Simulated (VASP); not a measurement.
# Run report: TiO2, dielectric calculation (part 1 of 2)

The run: dielectric calculation of TiO2 (9 atoms in the cell). Method and program: Kohn-Sham DFT of a periodic cell, LDA, VASP PAW LDA potentials, recommended, no spin polarisation (VASP 6.6.1).

The structure derives from a Materials Project entry. It belongs to a series of runs on one base structure; here: grid = ENCUT=250 k=4x4x3 EDIFF=1e-08 PREC=Accurate LREAL=False SIGMA=0.01.

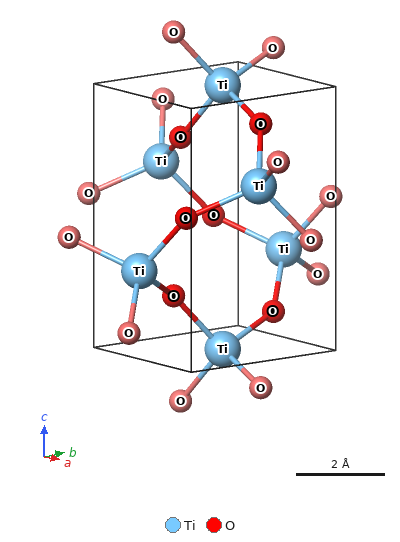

The input geometry (ball-and-stick view of the cell of the calculation, seen slightly off an axis; neighbours outside the cell are drawn fainter). An atom can appear more than once, as a periodic image. Near neighbours in the periodic cell (some may lie outside the picture): Ti has 4 O at 1.81 to 1.82 Å; O has 2 Ti at 1.81 to 1.82 Å.

### INCAR
```
SYSTEM = TiO2
  PREC = Accurate
  ENCUT = 250
  EDIFF = 1E-8
  ISMEAR = 0
  SIGMA = 0.01
  LREAL = .FALSE.
  LASPH = .TRUE.
  NELM = 100
  ALGO = Normal
  ISIF = 2
  LWAVE = .FALSE.
  LCHARG = .FALSE.
  GGA = CA
  LEPSILON = .TRUE.
```

### KPOINTS
```
Automatic mesh
0
G
  4 4 3
  0 0 0
```

### POSCAR
```
TiO2
1.0
    5.5822227355      0.0000000000      0.0000000000
   -2.7911113678      4.8343466985      0.0000000000
    0.0000000000      0.0000000000      6.0824678800
Ti O
3 6
Direct
    0.4669367500      0.0000000000      0.3333333333
    0.0000000000      0.4669367500      0.6666666667
    0.5330632500      0.5330632500      0.0000000000
    0.5810657200      0.8514331800      0.1206639333
    0.7296325400      0.1485668200      0.5460027333
    0.2703674600      0.4189342800      0.7873306000
    0.8514331800      0.5810657200      0.8793360667
    0.1485668200      0.7296325400      0.4539972667
    0.4189342800      0.2703674600      0.2126694000
```

Hardware: 1 thread of Intel Xeon @ 2.50GHz (Skylake/Cascade Lake), 176 GiB of memory available, shared host.

Run as:
```bash
cat potpaw_LDA.64/Ti_sv/POTCAR potpaw_LDA.64/O/POTCAR > POTCAR
mpirun -np 1 vasp_std > vasp.out
```

### OSZICAR
```
N       E                     dE             d eps       ncg     rms          rms(c)
DAV:   1     0.696357208849E+03    0.69636E+03   -0.26725E+04   846   0.110E+03
DAV:   2    -0.135824051922E+02   -0.70994E+03   -0.69292E+03  1033   0.408E+02
DAV:   3    -0.973128644485E+02   -0.83730E+02   -0.83546E+02   981   0.148E+02
DAV:   4    -0.105417147754E+03   -0.81043E+01   -0.80974E+01  1252   0.390E+01
DAV:   5    -0.105862058397E+03   -0.44491E+00   -0.44486E+00  1084   0.660E+00    0.377E+01
DAV:   6    -0.889769547326E+02    0.16885E+02   -0.12139E+02  1154   0.830E+01    0.164E+01
DAV:   7    -0.884519002686E+02    0.52505E+00   -0.20072E+01  1129   0.252E+01    0.103E+01
DAV:   8    -0.882435752648E+02    0.20833E+00   -0.32892E+00  1097   0.132E+01    0.313E+00
DAV:   9    -0.881467591775E+02    0.96816E-01   -0.11579E+00  1073   0.802E+00    0.114E+00
DAV:  10    -0.881431478883E+02    0.36113E-02   -0.69781E-02  1030   0.147E+00    0.152E-01
[... 211 further cycles ...]
RMM:  21    -0.133580150786E+01    0.19220E-05    0.27697E-05  2063   0.333E-03    0.117E-03
RMM:  22    -0.133579548553E+01    0.60223E-05    0.13511E-05  2067   0.374E-03    0.238E-04
RMM:  23    -0.133579959098E+01   -0.41054E-05    0.16726E-05  2132   0.313E-03    0.386E-04
RMM:  24    -0.133580018706E+01   -0.59609E-06   -0.16303E-05  2046   0.330E-03    0.216E-04
RMM:  25    -0.133580148451E+01   -0.12975E-05   -0.55715E-06  2168   0.303E-03    0.456E-05
RMM:  26    -0.133579947808E+01    0.20064E-05   -0.18844E-05  2164   0.298E-03    0.146E-04
RMM:  27    -0.133580023456E+01   -0.75648E-06   -0.18646E-05  2161   0.295E-03    0.105E-04
RMM:  28    -0.133579903009E+01    0.12045E-05   -0.75942E-06  2067   0.294E-03    0.131E-04
RMM:  29    -0.133580026102E+01   -0.12309E-05   -0.14246E-05  2075   0.293E-03    0.105E-04
RMM:  30    -0.133579908958E+01    0.11714E-05   -0.29393E-06  2037   0.293E-03    0.120E-04
```

### Parts of OUTCAR
```
SYSTEM = TiO2
   PREC = Accurate
   ENCUT = 250
   EDIFF = 1E-8
   ISMEAR = 0
   LREAL = .FALSE.
   LASPH = .TRUE.
   NELM = 100
   ISIF = 2
   GGA = CA
   LEPSILON = .TRUE.

 Found      9 irreducible k-points:

 Following reciprocal coordinates:
            Coordinates               Weight
  0.000000  0.000000  0.000000      1.000000
  0.250000  0.000000  0.000000      6.000000
  0.500000  0.000000  0.000000      3.000000
  0.250000  0.250000  0.000000      6.000000
  0.000000  0.000000  0.333333      2.000000
  0.250000  0.000000  0.333333      6.000000
   k-points           NKPTS =      9   k-points in BZ     NKDIM =      9   number of bands    NBANDS=     43
   number of dos      NEDOS =    301   number of ions     NIONS =      9
   total plane-waves  NPLWV =  28800
   dimension x,y,z NGX =    30 NGY =   30 NGZ =   32
   dimension x,y,z NGXF=    60 NGYF=   60 NGZF=   64
   ions per type =               3   6
   NGX,Y,Z   is equivalent  to a cutoff of   8.93,  8.93,  8.75 a.u.
   NGXF,Y,Z  is equivalent  to a cutoff of  17.87, 17.87, 17.49 a.u.
 SYSTEM =  TiO2
   PREC   = accura    normal or accurate (medium, high low for compatibility)
   ISTART =      0    job   : 0-new  1-cont  2-samecut
   ICHARG =      2    charge: 1-file 2-atom 10-const
   ISPIN  =      1    spin polarized calculation?
   LNONCOLLINEAR =      F non collinear calculations
   LSORBIT =      F    spin-orbit coupling
   LASPH  =      T    aspherical Exc in radial PAW
   ENCUT  =  250.0 eV  18.37 Ry    4.29 a.u.   7.20  7.20  7.84*2*pi/ulx,y,z
   NELM   =    100;   NELMIN=  2; NELMDL= -5     # of ELM steps
   EDIFF  = 0.1E-07   stopping-criterion for ELM
   LREAL  =      F    real-space projection
   EDIFFG = 0.1E-06   stopping-criterion for IOM
   NSW    =      0    number of steps for IOM
   IBRION =     -1    ionic relax: 0-MD 1-quasi-New 2-CG
   NFREE  =      0    steps in history (QN), initial steepest desc. (CG)
   ISIF   =      2    stress and relaxation
   ISYM   =      2    0-nonsym 1-usesym 2-fastsym
   POTIM  = 0.5000    time-step for ionic-motion
   TEBEG  =    0.0;   TEEND  =   0.0 temperature during run
   PSTRESS=    0.0 pullay stress
   NELECT =      72.0000    total number of electrons
   NUPDOWN=      -1.0000    fix difference up-down
   EMIN   =  10.00;   EMAX   =-10.00  energy-range for DOS
   EFERMI =   0.00;   METHOD = LEGACY
   ISMEAR =     0;   SIGMA  =   0.01  broadening in eV -4-tet -1-fermi 0-gaus
   EFERMI_NEDOS =   21; number of points for ismear=-14 and -15
   IALGO  =     38    algorithm
   IMIX   =      4    mixing-type and parameters
     AMIX     =   0.40;   BMIX     =  1.00
     AMIX_MAG =   1.60;   BMIX_MAG =  1.00
  volume/ion in A,a.u.               =      18.24       123.08
  Fermi-wavevector in a.u.,A,eV,Ry     =   1.243877  2.350587 21.051339  1.547230
  Thomas-Fermi vector in A             =   2.378168
   LORBIT       =      0    0 simple, 1 ext, 2 COOP (PROOUT), +10 PAW based schemes
   GGA     = CA    functional components
   LHFCALC =     F    Hartree Fock is set to
   AEXX    =    0.0000 exact exchange contribution
   IVDW    =     0    specifies the selected vdW correction
   LEPSILON=     T    determine dielectric tensor
   LRPA    =     F    only Hartree local field effects (RPA)
 non-spin polarized calculation
 Gauss-broadening in eV      SIGMA  =   0.01
  energy-cutoff  :      250.00
  volume of cell :      164.14
 maximum number of plane-waves:      1485
 NGX is ok and might be reduce to    30
   NGX = 15   NGY = 15   NGZ = 15

--------------------------------------- Ionic step        1  -------------------------------------------

 number of electron      71.9999943 magnetization

 E-fermi :  -1.3051     XC(G=0):  -8.6352     alpha+bet : -7.8062

 val. band max:       -1.4282520172   @ k =   0.2500   0.0000   0.3333
 cond. band min:       2.1872756296   @ k =   0.0000   0.0000   0.0000
 fundamental gap:      3.6155276468
 Fermi energy:        -1.3050549052

 k-point     1 :       0.0000    0.0000    0.0000
  band No.  band energies     occupation
      1     -55.9076      2.00000
      2     -55.8947      2.00000
      3     -55.8946      2.00000
      4     -32.7961      2.00000
      5     -32.7649      2.00000
      6     -32.7649      2.00000
      7     -32.7398      2.00000
      8     -32.7398      2.00000
      9     -32.6327      2.00000
     10     -32.6262      2.00000
     11     -32.6161      2.00000
     12     -32.6161      2.00000
     13     -17.5351      2.00000
     14     -17.0107      2.00000
     15     -17.0107      2.00000
     16     -16.8837      2.00000
     17     -16.8837      2.00000
     18     -16.8417      2.00000
     19      -4.3455      2.00000
     20      -4.3455      2.00000
     21      -4.2833      2.00000
     22      -4.1818      2.00000
     23      -4.1818      2.00000
     24      -3.9554      2.00000
     25      -3.9240      2.00000
     26      -3.7701      2.00000
     27      -3.7701      2.00000
     28      -2.7206      2.00000
     29      -2.7206      2.00000
     30      -2.5800      2.00000
     31      -2.3079      2.00000
     32      -2.2862      2.00000
     33      -2.2862      2.00000
     34      -1.7681      2.00000
     35      -1.7681      2.00000
     36      -1.7547      2.00000
     37       2.1873      0.00000
     38       2.7705      0.00000
     39       2.7705      0.00000
     40       3.1987      0.00000
     41       3.1987      0.00000
     42       3.3464      0.00000
     43       3.9589      0.00000

 k-point     2 :       0.2500    0.0000    0.0000
  band No.  band energies     occupation
      1     -55.9057      2.00000
      2     -55.8960      2.00000
      3     -55.8945      2.00000
      4     -32.7932      2.00000
      5     -32.7739      2.00000
      6     -32.7711      2.00000
      7     -32.7357      2.00000
      8     -32.7233      2.00000
      9     -32.6347      2.00000
     10     -32.6276      2.00000
     11     -32.6270      2.00000
     12     -32.6095      2.00000
     13     -17.4634      2.00000
     14     -17.0678      2.00000
     15     -17.0154      2.00000
     16     -16.8707      2.00000
     17     -16.8681      2.00000
     18     -16.8423      2.00000
     19      -4.3659      2.00000
     20      -4.3096      2.00000
     21      -4.2400      2.00000
     22      -4.1488      2.00000
     23      -4.1115      2.00000
     24      -4.0281      2.00000
     25      -3.8222      2.00000
     26      -3.7191      2.00000
     27      -3.6700      2.00000
     28      -3.0592      2.00000
     29      -2.7430      2.00000
     30      -2.6622      2.00000
     31      -2.4131      2.00000
     32      -2.2319      2.00000
     33      -2.0825      2.00000
     34      -1.9584      2.00000
     35      -1.7760      2.00000
     36      -1.6022      2.00000
     37       2.3656      0.00000
     38       2.6185      0.00000
     39       2.7550      0.00000
     40       3.1299      0.00000
     41       3.3911      0.00000
     42       3.7558      0.00000
     43       4.1376      0.00000

 k-point     3 :       0.5000    0.0000    0.0000
  band No.  band energies     occupation
      1     -55.9032      2.00000
      2     -55.8987      2.00000
      3     -55.8943      2.00000
      4     -32.7899      2.00000
      5     -32.7813      2.00000
      6     -32.7758      2.00000
      7     -32.7335      2.00000
      8     -32.7028      2.00000
      9     -32.6515      2.00000
     10     -32.6305      2.00000
     11     -32.6273      2.00000
     12     -32.6040      2.00000
     13     -17.3430      2.00000
     14     -17.1890      2.00000
     15     -17.0177      2.00000
     16     -16.8681      2.00000
     17     -16.8669      2.00000
     18     -16.8502      2.00000
     19      -4.3518      2.00000
     20      -4.2748      2.00000
     21      -4.2600      2.00000
     22      -4.2438      2.00000
     23      -4.1612      2.00000
     24      -4.0582      2.00000
     25      -3.6517      2.00000
     26      -3.5293      2.00000
     27      -3.4789      2.00000
     28      -3.3548      2.00000
     29      -2.9646      2.00000
     30      -2.7804      2.00000
     31      -2.4457      2.00000
     32      -2.2571      2.00000
     33      -2.2331      2.00000
     34      -2.2165      2.00000
     35      -1.6123      2.00000
     36      -1.4301      2.00000
     37       2.4188      0.00000
     38       2.4213      0.00000
     39       2.7388      0.00000
     40       3.3874      0.00000
     41       3.8643      0.00000
     42       4.0089      0.00000
     43       4.1722      0.00000

 k-point     4 :       0.2500    0.2500    0.0000
  band No.  band energies     occupation
      1     -55.9032      2.00000
      2     -55.8989      2.00000
      3     -55.8945      2.00000
      4     -32.7900      2.00000
      5     -32.7797      2.00000
      6     -32.7787      2.00000
      7     -32.7312      2.00000
      8     -32.7005      2.00000
      9     -32.6580      2.00000
     10     -32.6278      2.00000
     11     -32.6275      2.00000
     12     -32.6031      2.00000
     13     -17.3515      2.00000
     14     -17.1702      2.00000
     15     -17.0331      2.00000
     16     -16.8638      2.00000
     17     -16.8627      2.00000
     18     -16.8523      2.00000
     19      -4.3627      2.00000
     20      -4.2905      2.00000
     21      -4.2165      2.00000
     22      -4.2096      2.00000
     23      -4.1774      2.00000
     24      -4.1048      2.00000
     25      -3.7697      2.00000
     26      -3.5176      2.00000
     27      -3.4663      2.00000
     28      -3.1481      2.00000
     29      -3.0756      2.00000
     30      -2.7141      2.00000
     31      -2.5330      2.00000
     32      -2.3544      2.00000
     33      -2.3424      2.00000
     34      -1.8752      2.00000
     35      -1.6688      2.00000
     36      -1.5173      2.00000
     37       2.3382      0.00000
     38       2.6330      0.00000
     39       2.7648      0.00000
     40       3.3527      0.00000
     41       3.6877      0.00000
     42       3.9136      0.00000
     43       4.1191      0.00000
```

Timing: the VASP run behind this (9 atoms in its input) needed 15 min on one MPI rank of Intel Xeon Platinum 8259CL (Skylake/Cascade Lake). The machine was shared with other jobs.
